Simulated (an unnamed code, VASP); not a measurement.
# RbCl in two plane-wave programs

One calculation is typed for both programs; each brings its own data sets and cutoff. How far apart do they land?

Method: plane waves, with VASP 6.6.1 beside it; single point at PBE, in the unnamed code.

The database entry behind the starting cell differs from later determinations by our own check (about 0.5 % short), so it need not match the best structure at ambient conditions.

### 1. Set-up

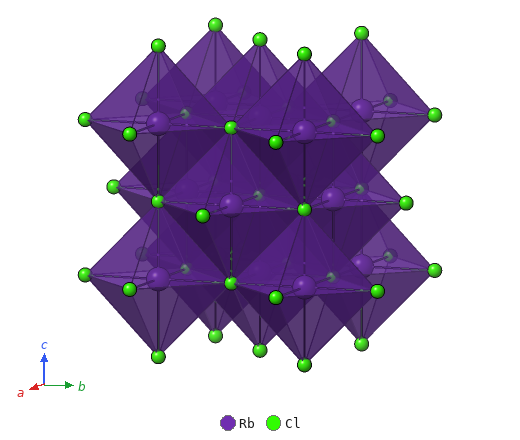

Start, viewed slightly off an axis; rubidium purple, chlorine green. This picture shows the conventional cell, with its axes. Some periodic images of atoms are drawn too.

### 2. VASP: single point, PBE

With cell and atoms fixed, the geometry can't cause a difference; cores, projectors, grids and the points listed under the comparison can.

Lines of VASP's logs that name or quote its potential files are left out.

Input file INCAR:

```
SYSTEM = RbCl
PREC = Accurate
ENCUT = 400
EDIFF = 1E-07
NELM = 100
ISMEAR = 0
SIGMA = 0.01
LREAL = .FALSE.
ALGO = Normal
GGA = PE
NBANDS = 14
LORBIT = 11
LWAVE = .FALSE.
LCHARG = .FALSE.
KPAR = 4
```

Input file POSCAR:

```
RbCl
1.0
    0.0000000000      3.2740000000      3.2740000000
    3.2740000000      0.0000000000      3.2740000000
    3.2740000000      3.2740000000      0.0000000000
Rb Cl
1 1
Direct
    0.0000000000      0.0000000000      0.0000000000
    0.5000000000      0.5000000000      0.5000000000
```

Input file KPOINTS:

```
Automatic mesh
0
Gamma
5 5 5
0 0 0
```

The projector-augmented-wave data sets are Rb_sv and Cl (PBE family, release 64).

Started as:

```sh
$ mpirun -np 4 vasp_std
```

Numbers of over 12 decimals in the logs are rounded to 6 here.

Output:

```text
[banner, memory and clock lines left out]
running    4 mpi-ranks, on    1 nodes
 distrk:  each k-point on    1 cores,    4 groups
 distr:  one band on    1 cores,    1 groups

 POSCAR found type information on POSCAR RbCl
 POSCAR found :  2 types and       2 ions
 LDA part: xc-table for (Slater+PW92), standard interpolation
 POSCAR, INCAR and KPOINTS ok, starting setup
 FFT: planning ... GRIDC
 FFT: planning ... GRID_SOFT
 FFT: planning ... GRID
 WAVECAR not read
 entering main loop
       N       E                     dE             d eps       ncg     rms          rms(c)
DAV:   1     0.771941786033E+02    0.77194E+02   -0.61257E+03   280   0.817E+02
DAV:   2    -0.240923925873E+01   -0.79603E+02   -0.75313E+02   440   0.171E+02
DAV:   3    -0.689056408353E+01   -0.44813E+01   -0.44658E+01   358   0.410E+01
DAV:   4    -0.701493850766E+01   -0.12437E+00   -0.12435E+00   426   0.629E+00
DAV:   5    -0.701566562102E+01   -0.72711E-03   -0.72711E-03   364   0.466E-01    0.319E+00
DAV:   6    -0.666359007205E+01    0.35208E+00   -0.52638E-01   334   0.371E+00    0.246E+00
DAV:   7    -0.664232980494E+01    0.21260E-01   -0.12732E-01   352   0.195E+00    0.144E+00
DAV:   8    -0.665625110800E+01   -0.13921E-01   -0.17104E-02   352   0.831E-01    0.159E-01
DAV:   9    -0.665756992610E+01   -0.13188E-02   -0.16393E-03   364   0.227E-01    0.102E-01
DAV:  10    -0.665808793831E+01   -0.51801E-03   -0.43843E-04   304   0.140E-01    0.130E-02
DAV:  11    -0.665810678293E+01   -0.18845E-04   -0.24824E-05   348   0.335E-02    0.887E-03
DAV:  12    -0.665811299142E+01   -0.62085E-05   -0.13728E-05   304   0.231E-02    0.399E-03
DAV:  13    -0.665811285481E+01    0.13661E-06   -0.26494E-07   370   0.355E-03    0.176E-03
DAV:  14    -0.665811285766E+01   -0.28431E-08   -0.19695E-07   296   0.285E-03
   1 F= -.66581129E+01 E0= -.66581129E+01  d E =-.703360E-12
```

Parts of OUTCAR (step 2):

```text
ion  position               nearest neighbor table
   1  0.000  0.000  0.000-   2 3.27   2 3.27   2 3.27   2 3.27   2 3.27   2 3.27
   2  0.500  0.500  0.500-   1 3.27   1 3.27   1 3.27   1 3.27   1 3.27   1 3.27

  LATTYP: Found a face centered cubic cell.
 ALAT       =     6.5480000000

 Subroutine GETGRP returns: Found 48 space group operations
 (whereof 48 operations were pure point group operations)

The static configuration has the point symmetry O_h .

 Found     10 irreducible k-points:

   k-points           NKPTS =     10   k-points in BZ     NKDIM =     10   number of bands    NBANDS=     14

   dimension x,y,z NGX =    30 NGY =   30 NGZ =   30
   dimension x,y,z NGXF=    60 NGYF=   60 NGZF=   60

   ENCUT  =  400.0 eV  29.40 Ry    5.42 a.u.   7.55  7.55  7.55*2*pi/ulx,y,z

   NELECT =      16.0000    total number of electrons

 k-points in reciprocal lattice and weights: Automatic mesh
   0.00000000  0.00000000  0.00000000       0.008
   0.20000000  0.00000000  0.00000000       0.064
   0.40000000  0.00000000  0.00000000       0.064
   0.20000000  0.20000000  0.00000000       0.048
   0.40000000  0.20000000  0.00000000       0.192
  -0.40000000  0.20000000  0.00000000       0.192
  -0.20000000  0.20000000  0.00000000       0.096
   0.40000000  0.40000000  0.00000000       0.048
  -0.40000000  0.40000000  0.00000000       0.096
  -0.40000000  0.40000000  0.20000000       0.192

 average (electrostatic) potential at core
       1 -37.9845       2 -94.2849

 E-fermi :  -1.7759

 k-point     1 :       0.0000    0.0000    0.0000
  band No.  band energies     occupation
    ...
      4      -9.7554      2.00000
      5      -9.7554      2.00000
      6      -1.8196      2.00000
      7      -1.8196      2.00000
      8      -1.8196      2.00000
      9       3.2266      0.00000
     10       6.1836      0.00000
     11       6.1836      0.00000
     12       6.1836      0.00000
     13       7.1768      0.00000
    ...

 k-point     2 :       0.2000    0.0000    0.0000
  band No.  band energies     occupation
    ...
      4      -9.7598      2.00000
      5      -9.7448      2.00000
      6      -2.1735      2.00000
      7      -1.9474      2.00000
      8      -1.9474      2.00000
      9       4.1007      0.00000
     10       5.9844      0.00000
     11       6.6842      0.00000
     12       6.6842      0.00000
     13       7.7672      0.00000
    ...

 k-point     3 :       0.4000    0.0000    0.0000
  band No.  band energies     occupation
    ...
      4      -9.7667      2.00000
      5      -9.7281      2.00000
      6      -2.6346      2.00000
      7      -2.1403      2.00000
      8      -2.1403      2.00000
      9       5.6753      0.00000
     10       6.1184      0.00000
     11       7.9723      0.00000
     12       7.9723      0.00000
     13       9.1276      0.00000
    ...

  Total        0.5064737      0.5064737      0.5064737      0.0000000     -0.0000000      0.0000000
  in kB       11.5611621     11.5611621     11.5611621      0.0000000     -0.0000000      0.0000000
  external PRESSURE =      11.5611621 kB  Pullay stress =       0.0000000 kB

  energy-cutoff  :      400.00
  volume of cell :       70.19
      direct lattice vectors                 reciprocal lattice vectors
     0.000000000  3.274000000  3.274000000    -0.152718387  0.152718387  0.152718387
     3.274000000  0.000000000  3.274000000     0.152718387 -0.152718387  0.152718387
     3.274000000  3.274000000  0.000000000     0.152718387  0.152718387 -0.152718387

 POSITION                                       TOTAL-FORCE (eV/Angst)
 -----------------------------------------------------------------------------------
      0.00000      0.00000      0.00000         0.000000      0.000000      0.000000
      3.27400      3.27400      3.27400        -0.000000     -0.000000     -0.000000
 -----------------------------------------------------------------------------------
    total drift:                                0.000000      0.000000      0.000000

  FREE ENERGIE OF THE ION-ELECTRON SYSTEM (eV)
  ---------------------------------------------------
  free  energy   TOTEN  =        -6.6581128577 eV

  energy  without entropy=       -6.6581128577  energy(sigma->0) =       -6.65811286

 total charge
# of ion       s       p       d       tot
------------------------------------------
    1        1.940   5.358   0.024   7.321
    2        1.589   3.565   0.000   5.154
--------------------------------------------------
tot          3.529   8.923   0.024  12.475

[... 3 further parts left out ...]
```

The run ends at a pressure of 1.16 GPa.

### 3. The unnamed code: single point, PBE

The unnamed code runs on its default PAW (the set named soft_2) files.

The same cell, functional, mesh and smearing now go to the unnamed code, which takes its cutoff from its data sets.

Input file input.yaml:

```yaml
crystal:
  lattice:
    - [0.0, 3.274, 3.274]
    - [3.274, 0.0, 3.274]
    - [3.274, 3.274, 0.0]
  atoms:
    - { symbol: Rb, position: [0.0, 0.0, 0.0] }
    - { symbol: Cl, position: [0.5, 0.5, 0.5] }
hamiltonian:
  xc: pbe
  pseudopotentials: { kind: paw }
kpoints:
  mp_grid: { grid: [5, 5, 5] }
scf:
  occupations: { method: gaussian, width: 0.01 }
  n_extra_bands: 4
output:
  forces: true
  stress: true
  eigenvalues: true
```

Started as:

```sh
$ dft run input.yaml --threads 2 --pin off --max-ram 4608MiB --backend cpu --events-out ev --progress --plain --runs-dir out
```

Output:

```text
scf.n_extra_bands = 4 over 8 filled bands (N_el = 16.0): the run solves 12 bands
Engine: dft, x86_64-unknown-linux-gnu
Pseudopotentials: kind: paw
Pseudopotential: Rb, paw, valence charge 9, recommended cutoff 420 eV (normal), Rb.paw
Pseudopotential: Cl, paw, valence charge 7, recommended cutoff 420 eV (normal), Cl.paw
Functional definition: PBE
  parameter kappa = 0.804
  parameter beta = 0.066725
  exchange = pbe_x(kappa = kappa, mu = beta*pi^2/3)
  correlation = pbe_c(beta = beta)
Crystal: 2 atoms, lattice volume = 70.189 Å³
Basis set: ecut = 420 eV, 1363 PW (Γ), exchange–correlation on 64×64×64 points (8 copies of the dense FFT grid, shifted against one another)
Bands: 12, of which v1, the nominal top of the filled ones, is band 8 counted from 1 (7 counted from 0)
Symmetry: 48 space group operations
Space group: Fm-3m (ITA 225), of the structure as read, at distance tolerance 4.1e-5 Å
k-points: 10 of 125
Non-local potential: Rb, projectors of the file, l = 0: 3, l = 1: 2, l = 2: 2
Non-local potential: Cl, projectors of the file, l = 0: 2, l = 1: 2, l = 2: 2
PAW form: soft (Blöchl's): semilocal exchange-correlation on the pseudo side does not see the compensation charge
PAW one-centre angular grid: Rb, 110 points (default); XC on 64 Gauss nodes
PAW one-centre angular grid: Cl, 110 points (default); XC on 64 Gauss nodes
Initial density: superposition of atomic densities (neutral atoms: chi_scale 0, normalization atom), corrected by the library's trained network
Initial wavefunctions: pseudopotential atomic-orbital guess
Functional: x = pbe(κ = 0.804, μ = 0.219515), c = pbe(β = 0.066725)
SCF iter   1: F=—  HF=-4350.748169 eV  |F-HF|=—  |Δ(HF+E_count)|=         —  Δρ=2.36e-4  dr2=5.42e-5  ethr=1.77e-3  ⟨swp⟩=7.9  Hψ=866  notcnv=0
preconditioner: auto → none  [insulator: Δε(μ)=5.044 eV  Ē_g=13.824 eV  σ=0.010 eV  W_gap=1.00  n_scr=14 (ndim 8)  ℏωp=16.6 eV  f_vac=0.096  D(μ)=0.00/eV (n_scr^D=0)  ε∞_Penn≈2.4]
SCF iter   2: F=—  HF=-4350.748406 eV  |F-HF|=—  |Δ(HF+E_count)|=   2.37e-4  Δρ=9.71e-5  dr2=4.77e-6  ethr=3.39e-7  ⟨swp⟩=3.3  Hψ=398  notcnv=0
SCF iter   3: F=—  HF=-4350.748417 eV  |F-HF|=—  |Δ(HF+E_count)|=   1.10e-5  Δρ=3.24e-5  dr2=3.64e-7  ethr=2.98e-8  ⟨swp⟩=2.0  Hψ=210  notcnv=0
iter 4 did not close the SCF: its close was put off for the readings that it lacked (scf_convergence_deferred on its scf_iter line)
SCF iter   4: F=-4350.748419 eV  HF=-4350.748419 eV  |F-HF|=1.78e-8  |Δ(HF+E_count)|=   1.78e-6  Δρ=6.72e-6  dr2=5.11e-8  ethr=2.27e-9  ⟨swp⟩=2.0  Hψ=190  notcnv=0
iter 5 did not close the SCF: its close was put off for the readings that it lacked (scf_convergence_deferred on its scf_iter line)
SCF iter   5: F=-4350.748419 eV  HF=-4350.748419 eV  |F-HF|=3.69e-10  |Δ(HF+E_count)|=   3.82e-8  Δρ=1.62e-6  dr2=1.93e-9  ethr=3.19e-10  ⟨swp⟩=2.0  Hψ=190  notcnv=0
SCF iter   6: F=-4350.748419 eV  HF=-4350.748419 eV  |F-HF|=3.05e-10  |Δ(HF+E_count)|=   1.11e-9  Δρ=3.97e-7  dr2=4.24e-11  ethr=1.20e-11  ⟨swp⟩=1.7  Hψ=336  notcnv=0
SCF 1 converged in 6 iterations: F = -4350.748419 eV  dr2 = 4.24e-11
  greatest PAW one-centre occupation: 0.973 electrons in one spin orbital (limit 2), on the Rb atom at site 0 (counted from 0), in its partial waves of l = 0
SCF converged after 6 iterations
Free energy (F): -4350.748419 eV
Harris-Foulkes:  -4350.748419 eV  (|F-HF|=3.05e-10)
Internal energy: -4350.748419 eV  (E = F + TS)
E sigma→0 (E₀):  -4350.748419 eV
Fermi energy:    3.628244 eV
--- Per-component energies (eV) ---
  E_band       = -104.104369
  E_kinetic    = 355.262217
  E_local      = -803.388889  (includes V_loc(G=0)·N_el)
  E_nonlocal   = 201.649834
  E_hartree    = 218.439246
  E_xc         = -239.022322
  E_vxc        = -260.610811  (∫ρ·V_xc dr)
  E_paw        = -3277.349776  (= ΣΔE_a)
  E_vpaw       = -33.895264  (= ΣTr[D̂ρ^β])
  E_aug_tail   = 0.000089  (compensation charges beyond the density's cutoff)
  E_ewald      = -806.338818
  E_smearing   = -0.000000  (= −TS)
  E_closure    = 0.000000  (closes the sum)
  Σ components = -4350.748419   (vs F -4350.748419, Δ=0.00e0)
--- Forces (eV/Å), atoms counted from 1 ---
  atom   1  Rb    -0.00000000    -0.00000000    -0.00000000
  atom   2  Cl     0.00000000    -0.00000000     0.00000000
  max |Σ_I F_I| component: 6.28e-30 eV/Å
--- Stress (GPa, compression-positive) ---
        1.150534       0.000000       0.000000
        0.000000       1.150534      -0.000000
        0.000000       0.000000       1.150534
  P = ⅓ Tr σ = 1.1505 GPa (11.505 kbar)
--- Band table (eV; the first three rows and the last of 10) ---
  k-point 0: bands = [... 4 lower, -6.8293, 1.1031, 1.1031, 1.1031, 6.1533, 9.0976, 9.0976, 9.0976]
  k-point 1: bands = [... 4 lower, -6.8187, 0.7506, 0.9762, 0.9762, 7.0274, 8.8991, 9.5956, 9.5956]
  k-point 2: bands = [... 4 lower, -6.8020, 0.2910, 0.7846, 0.7846, 8.5977, 9.0395, 10.8862, 10.8862]
  k-point 9: bands = [... 4 lower, -6.8250, 0.5989, 0.8089, 0.9094, 8.3821, 9.1076, 10.3896, 11.2185]
```

Wall time 0.46 s (2 threads of AMD EPYC 7B13 (Zen 3), shared host); peak memory 0.35 GiB.

The run ends at a pressure of 1.15 GPa.

### 4. Side by side

Known differences besides the PAW data sets themselves: the cutoff is 420 eV in the unnamed code and 400 eV in VASP; VASP leaves aspherical gradient terms in its spheres out (LASPH is not set), the unnamed code keeps them. Total energies have different zeros and are not compared.

Compared:

```csv
quantity,unnamed code,VASP,difference
pressure (GPa),1.15,1.16,-0.01
gap on the k mesh (eV),5.050,5.046,+0.004
```

### 5. What came out

* difference in gap on the k mesh (single point, PBE): 0.0040 eV

**Reading.** The difference in gap on the k mesh is 0.0040 eV (single point, PBE), within the 0.08 eV picked in this series as the mark of a large difference. How closely two codes agree says nothing of how well the functional describes the real material.

[Lines on the potential files, build, host, timing and source positions are cut from VASP's logs without a mark.]

[Logs are printed without paths, hosts, clocks, repeated set-up lines and the standing remarks that a program may print on its own settings, such as how far it seeks lower states.]

[Hosts, paths, dates, database ids (printed as entryN), source tags and the programs' standing remarks are cut or masked in the printed files.]
